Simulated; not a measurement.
## Run report: HCl, geometry relaxation

- system: HCl
- method: RKS PBE0-D4/def2-TZVP

Figures and captions count atoms from 1; the log counts them from 0 in places.

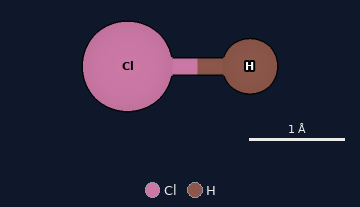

The starting structure (ball-and-stick view, seen on its broad side). Bond lengths as drawn: Cl–H 1.29 Å.

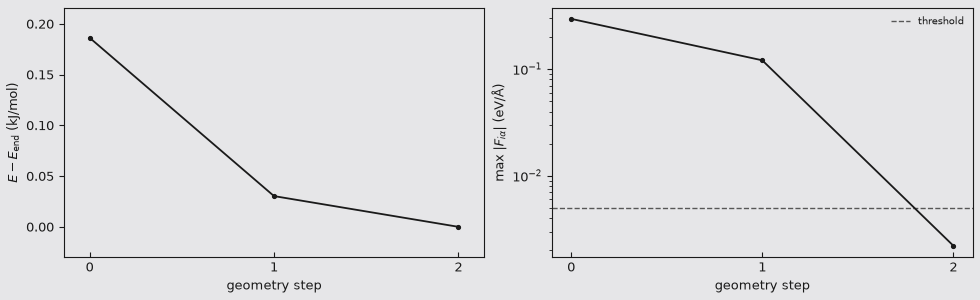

Progress of the relaxation, step by step (the first geometry is step 0 here and step 1 in the log). Over 2 geometry steps the energy falls by 0.19 kJ/mol. Largest force component: 0.3 eV/Å at the start, 0.0022 eV/Å at the end. The largest moves after the best rigid fit, 0.006 Å, are those of Cl1 and H2. By element the largest moves are Cl 0.006 Å, H 0.006 Å. Distances before and after: Cl1–H2 1.290 → 1.279 Å. (Atoms are counted from 1 in the order of the input.)

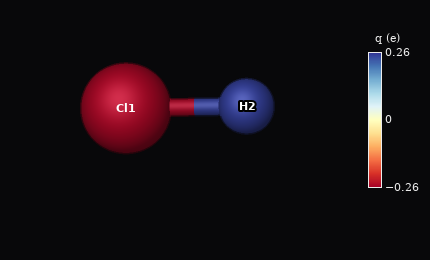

Mulliken charges, as the colour of each atom (ball-and-stick view, seen on its broad side; atoms are numbered from 1 in the order of the input). By element: Cl −0.25 and H +0.25 e.

These pictures come from the run below.

### The input
```yaml
crystal:
  periodic: [false, false, false]
  atoms:
    - {symbol: Cl, position_ang: [2.544011, -1.103281, -0.591002]}
    - {symbol: H, position_ang: [1.964043, -1.441792, 0.510314]}
basis:
  gaussian: {orbitals: def2-TZVP}
hamiltonian: {xc: pbe0, dispersion: d4}
relax: {f_tol: 0.005, max_steps: 200}
```

Run as:
```bash
dft run in.yaml --threads 8 --pin off --events-out ev --progress --plain --max-ram 19148MiB
```

### Log
```
Functional definition: PBE0
  name "PBE0"
  cite "Adamo & Barone, J. Chem. Phys. 110, 6158 (1999) doi:10.1063/1.478522"
  cite "Perdew, Burke & Ernzerhof, Phys. Rev. Lett. 77, 3865 (1996) doi:10.1103/PhysRevLett.77.3865"
  parent pbe
  parameter a = 0.25
  parameter kappa = 0.804
  parameter beta = 0.06672455060314922
  exchange = (1 - a)*pbe_x(kappa = kappa, mu = beta*pi^2/3) + a*exact_x
  correlation = pbe_c(beta = beta)
312 factors; their error is unknown
mean field evaluation 1: about -12535.0570 eV, gradient 9.4e0 eV
mean field evaluation 2: about -12535.1363 eV, gradient 8.7e0 eV
mean field evaluation 4: about -12535.2759 eV, gradient 2.2e-1 eV
mean field evaluation 8: about -12535.3145 eV, gradient 5.8e-4 eV
mean field -12535.31451820 eV, -460.6643118024 hartree, gradient 4.2e-5 eV, S^2 0.000000; 0 other end points of the search recorded, 0 dependent functions left out
the calculation of the forces begins
reference -12535.31453360 eV, -460.6643123684 hartree; 9, 9 occupied and 34, 34 virtual orbitals, 312 factors
relax step   1: F+E_penalty+E_count = -12535.31910477 eV  Δ(F+E_penalty+E_count) = +0.000e0 eV  max|allowed force component| = 2.960e-1 eV/Å  Δτ_max = 0.0000 Å  (20 SCF iters, accepted)
these checks for a lower state are left out or cut short: starts, cluster_reference, orbital_swaps, neighbouring_geometries, increment
312 factors; their error is unknown
mean field evaluation 16: about -12535.3161 eV, gradient 9.5e-6 eV
mean field -12535.31614028 eV, -460.6643714129 hartree, gradient 9.8e-6 eV, S^2 0.000000; 0 other end points of the search recorded, 0 dependent functions left out
the calculation of the forces begins
reference -12535.31615565 eV, -460.6643719776 hartree; 9, 9 occupied and 34, 34 virtual orbitals, 312 factors
relax step   2: F+E_penalty+E_count = -12535.32072169 eV  Δ(F+E_penalty+E_count) = -1.617e-3 eV  max|allowed force component| = 1.209e-1 eV/Å  Δτ_max = 0.0033 Å  (25 SCF iters, accepted)
these checks for a lower state are left out or cut short: starts, cluster_reference, orbital_swaps, neighbouring_geometries, increment
312 factors; their error is unknown
mean field -12535.31645837 eV, -460.6643831023 hartree, gradient 1.0e-5 eV, S^2 0.000000; 0 other end points of the search recorded, 0 dependent functions left out
the calculation of the forces begins
reference -12535.31647371 eV, -460.6643836662 hartree; 9, 9 occupied and 34, 34 virtual orbitals, 312 factors
relax step   3: F+E_penalty+E_count = -12535.32103621 eV  Δ(F+E_penalty+E_count) = -3.145e-4 eV  max|allowed force component| = 2.206e-3 eV/Å  Δτ_max = 0.0023 Å  (25 SCF iters, accepted)
312 factors; their error is unknown
mean field evaluation 32: about -12535.1427 eV, gradient 8.7e0 eV
mean field -12535.31645837 eV, -460.6643831023 hartree, gradient 1.0e-5 eV, S^2 0.000000; 1 other end points of the search recorded, 0 dependent functions left out
the calculation of the forces begins
reference -12535.31647371 eV, -460.6643836662 hartree; 9, 9 occupied and 34, 34 virtual orbitals, 312 factors
Total energy: -12535.32105156 eV, -460.6645518989 hartree
Atom 0 at     2.541513    -1.104739    -0.586258 Å, force     0.001162     0.000678    -0.002206 eV/Å
Atom 1 at     1.966541    -1.440334     0.505570 Å, force    -0.001162    -0.000678     0.002206 eV/Å
Dipole moment:    -0.118070    -0.068914     0.224205 e Å
```

### Trajectory as extended XYZ (Å, eV, eV/Å), 3 frames, from step=1 to step=3
```
2
Properties=species:S:1:pos:R:3:forces:R:3 step=1 energy=-12535.31911
Cl    2.5440   -1.1033   -0.5910   -0.1559  -0.0910   0.2960
H     1.9640   -1.4418    0.5103    0.1559   0.0910  -0.2960
2
Properties=species:S:1:pos:R:3:forces:R:3 step=2 energy=-12535.32072
Cl    2.5425   -1.1041   -0.5882   -0.0637  -0.0372   0.1209
H     1.9655   -1.4409    0.5075    0.0637   0.0372  -0.1209
2
Properties=species:S:1:pos:R:3:forces:R:3 step=3 energy=-12535.32104
Cl    2.5415   -1.1047   -0.5863    0.0012   0.0007  -0.0022
H     1.9665   -1.4403    0.5056   -0.0012  -0.0007   0.0022
```

### Key numbers

```tsv
quantity	value
outcome	converged
total energy	−12535.3211 eV
mean-field energy	−12535.3165 eV
dispersion energy	−0.0046 eV
SCF solution under orbital rotations	stable
largest force (length of the vector) at the end	0.003 eV/Å
dipole moment	1.26 D
hardware	8 threads of Intel Xeon @ 2.60GHz, 23 GiB of memory available, shared host
peak memory	0.59 GiB
```

Cost: the PBE0-D4/def2-TZVP relaxation behind this (2 atoms in its input) took 0.5 s (wall time) on 8 threads of Intel Xeon at 2.6 GHz. The machine was shared, and the program was a development build.
